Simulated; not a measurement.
**HgF2: single-point calculation**

- system: HgF2 (Fm-3m, 3 atoms in the cell)
- method: DFT, PBEsol, plane waves, PAW, no spin polarisation

The structure derives from an entry of the Crystallography Open Database.

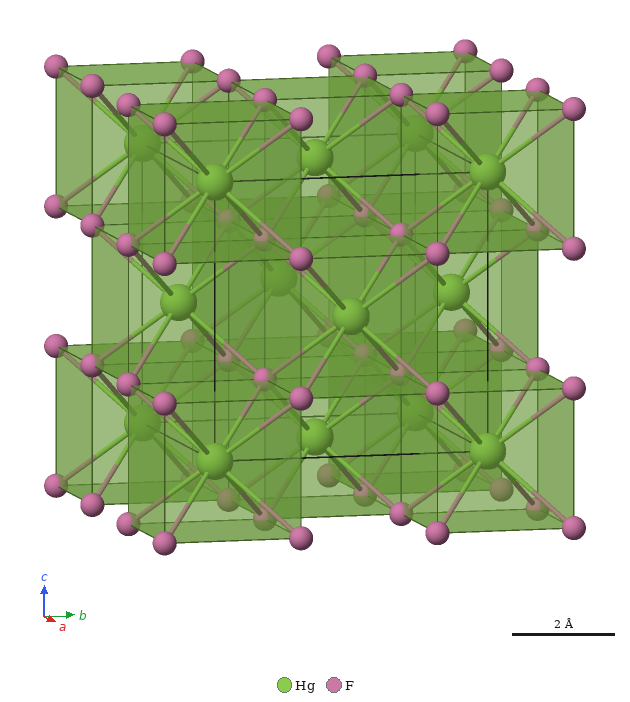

The structure (polyhedral view of the cell 4 times as large as that of the calculation, set on its symmetry axes, seen slightly off an axis; polyhedra are completed across the faces of the cell). An atom can appear more than once, as a periodic image.

## Key numbers

```tsv
quantity	value
outcome	converged
space group (tolerance 0.01 Å)	Fm-3m (225)
electrons treated	34
free energy	−15267.5376 eV
Fermi energy	7.245 eV
pressure	−0.08 GPa
largest force (length of the vector)	under 0.001 eV/Å
hardware	4 threads of Intel Xeon @ 2.50GHz (Skylake/Cascade Lake), 32 GiB of memory available, shared host
wall time	1.8 s (CPU time 5.9 s)
peak memory	0.45 GiB
```

Settings chosen away from the usual ones: basis.ecutwfc = "51.4 Ry". Spin–orbit coupling is left out, which matters for Hg.

## Input
```yaml
crystal:
  lattice:
    - [0.0, 2.7700007385, 2.7700007385]
    - [2.7700007385, 0.0, 2.7700007385]
    - [2.7700007385, 2.7700007385, 0.0]
  atoms:
    - { symbol: Hg, position: [0.0, 0.0, 0.0] }
    - { symbol: F, position: [0.25, 0.25, 0.25] }
    - { symbol: F, position: [0.75, 0.75, 0.75] }
basis:
  ecutwfc: "51.4 Ry"
  ecutrho_ratio: 4
kpoints:
  mp_grid: { grid: [10, 10, 10] }
hamiltonian:
  xc: pbesol
scf:
  occupations: { method: gaussian, width: 0.05 }
output:
  forces: true
  stress: true
```

Launched with:
```bash
dft run input.yaml --threads 4 --pin off --max-ram 9216MiB --backend cpu --events-out ev --progress --plain --runs-dir out
```

## The program's output
```
Engine: dft, x86_64-unknown-linux-gnu
Pseudopotentials: kind: paw
Pseudopotential: Hg, paw, valence charge 20, recommended cutoff 420 eV (normal), Hg.paw
Pseudopotential: F, paw, valence charge 7, recommended cutoff 420 eV (normal), F.paw
Functional definition: PBEsol
  exchange = pbesol_x
  correlation = pbesol_c
Crystal: 3 atoms, lattice volume = 42.508 Å³
Basis set: ecut = 699.3326265218916 eV, 1807 PW (Γ), exchange–correlation on 72×72×72 points (8 copies of the dense FFT grid, shifted against one another)
Bands: 21, of which v1, the nominal top of the filled ones, is band 17 counted from 1 (16 counted from 0)
Symmetry: 48 space group operations
Space group: Fm-3m (ITA 225), of the structure as read, at distance tolerance 3.5e-5 Å
k-points: 47 of 1000
Non-local potential: Hg, projectors of the file, l = 0: 3, l = 1: 2, l = 2: 2, l = 3: 1
Non-local potential: F, projectors of the file, l = 0: 2, l = 1: 2, l = 2: 1
PAW form: soft (Blöchl's): semilocal exchange-correlation on the pseudo side does not see the compensation charge
PAW frozen core: Hg, regenerated for the run's functional, and the local potential with it (the file was generated under x = pbe(κ = 0.804, μ = 0.2195149727645171), c = pbe(β = 0.06672455060314922))
PAW frozen core: F, regenerated for the run's functional, and the local potential with it (the file was generated under x = pbe(κ = 0.804, μ = 0.2195149727645171), c = pbe(β = 0.06672455060314922))
PAW one-centre angular grid: Hg, 590 points (default); XC on 64 Gauss nodes
PAW one-centre angular grid: F, 110 points (default); XC on 64 Gauss nodes
Initial density: superposition of atomic densities (neutral atoms: chi_scale 0, normalization atom), corrected by the library's trained network
Initial wavefunctions: pseudopotential atomic-orbital guess
Functional: x = pbesol(κ = 0.804, μ = 0.12345679012345678), c = pbesol(β = 0.046)
SCF iter   1: F=—  HF=-15267.556569 eV  |F-HF|=—  |Δ(HF+E_count)|=         —  Δρ=1.61e-2  dr2=7.40e-2  ethr=1.77e-3  ⟨swp⟩=5.7  Hψ=4214  notcnv=0
preconditioner: auto → none  [insulator: Δε(μ)=0.671 eV  Ē_g=14.781 eV  σ=0.050 eV  W_gap=1.00  n_scr=14 (ndim 8)  ℏωp=29.0 eV  f_vac=0.140  D(μ)=0.00/eV (n_scr^D=0)  ε∞_Penn≈4.9]
SCF iter   2: F=—  HF=-15267.544861 eV  |F-HF|=—  |Δ(HF+E_count)|=   1.17e-2  Δρ=9.74e-3  dr2=2.58e-2  ethr=2.18e-4  ⟨swp⟩=2.0  Hψ=2164  notcnv=0
SCF iter   3: F=—  HF=-15267.537583 eV  |F-HF|=—  |Δ(HF+E_count)|=   7.28e-3  Δρ=9.49e-4  dr2=2.07e-4  ethr=7.60e-5  ⟨swp⟩=2.0  Hψ=1734  notcnv=0
SCF iter   4: F=—  HF=-15267.537582 eV  |F-HF|=—  |Δ(HF+E_count)|=   8.21e-7  Δρ=3.81e-4  dr2=1.80e-5  ethr=6.08e-7  ⟨swp⟩=2.5  Hψ=1595  notcnv=0
SCF iter   5: F=—  HF=-15267.537591 eV  |F-HF|=—  |Δ(HF+E_count)|=   8.19e-6  Δρ=2.24e-5  dr2=8.56e-8  ethr=5.29e-8  ⟨swp⟩=2.5  Hψ=1810  notcnv=0
SCF iter   6: F=-15267.537591 eV  HF=-15267.537591 eV  |F-HF|=4.94e-9  |Δ(HF+E_count)|=   6.14e-8  Δρ=4.14e-6  dr2=2.30e-9  ethr=2.52e-10  ⟨swp⟩=2.0  Hψ=3522  notcnv=0
SCF 1 converged in 6 iterations: F = -15267.537591 eV  dr2 = 2.30e-9
  greatest PAW one-centre occupation: 1.000 electrons in one spin orbital (limit 2), on the Hg atom at site 0 (counted from 0), in its partial waves of l = 1
```

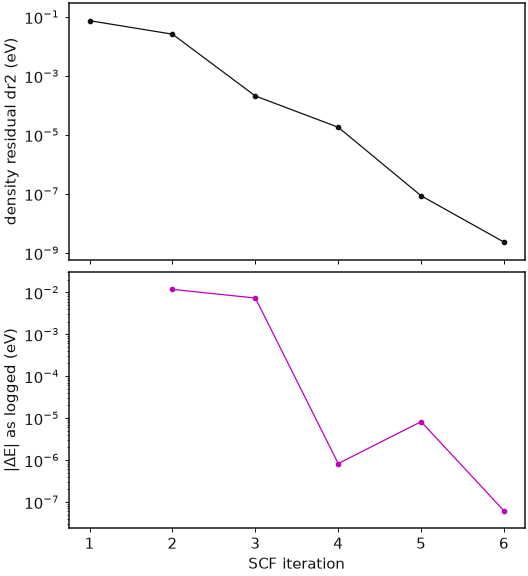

Convergence of the self-consistent field: density residual dr2 and size of the energy change against the SCF iteration. The residual falls at every step.

```
SCF converged after 6 iterations
Free energy (F): -15267.537591 eV
Harris-Foulkes:  -15267.537591 eV  (|F-HF|=4.94e-9)
Internal energy: -15267.537591 eV  (E = F + TS)
E sigma→0 (E₀):  -15267.537591 eV
Fermi energy:    7.244862 eV
--- Per-component energies (eV) ---
  E_band       = -489.502021
  E_kinetic    = 1010.945352
  E_local      = -3819.211255  (includes V_loc(G=0)·N_el)
  E_nonlocal   = 229.224592
  E_hartree    = 1561.334255
  E_xc         = -372.499016
  E_vxc        = -459.681510  (∫ρ·V_xc dr)
  E_paw        = -10187.981194  (= ΣΔE_a)
  E_vpaw       = -573.446180  (= ΣTr[D̂ρ^β])
  E_aug_tail   = 0.000415  (compensation charges beyond the density's cutoff)
  E_ewald      = -3689.764276
  E_core_change = 0.413537  (= ΣΔE_core)
  E_smearing   = -0.000000  (= −TS)
  E_closure    = 0.000000  (closes the sum)
  Σ components = -15267.537591   (vs F -15267.537591, Δ=0.00e0)
--- Forces (eV/Å), atoms counted from 1 ---
  atom   1  Hg    -0.00000000     0.00000000    -0.00000000
  atom   2  F     -0.00000000     0.00000000     0.00000000
  atom   3  F      0.00000000     0.00000000    -0.00000000
  max |Σ_I F_I| component: 9.25e-18 eV/Å
--- Stress (GPa, compression-positive) ---
       -0.084439      -0.000000       0.000000
       -0.000000      -0.084439       0.000000
       -0.000000       0.000000      -0.084439
  P = ⅓ Tr σ = -0.0844 GPa (-0.844 kbar)
```
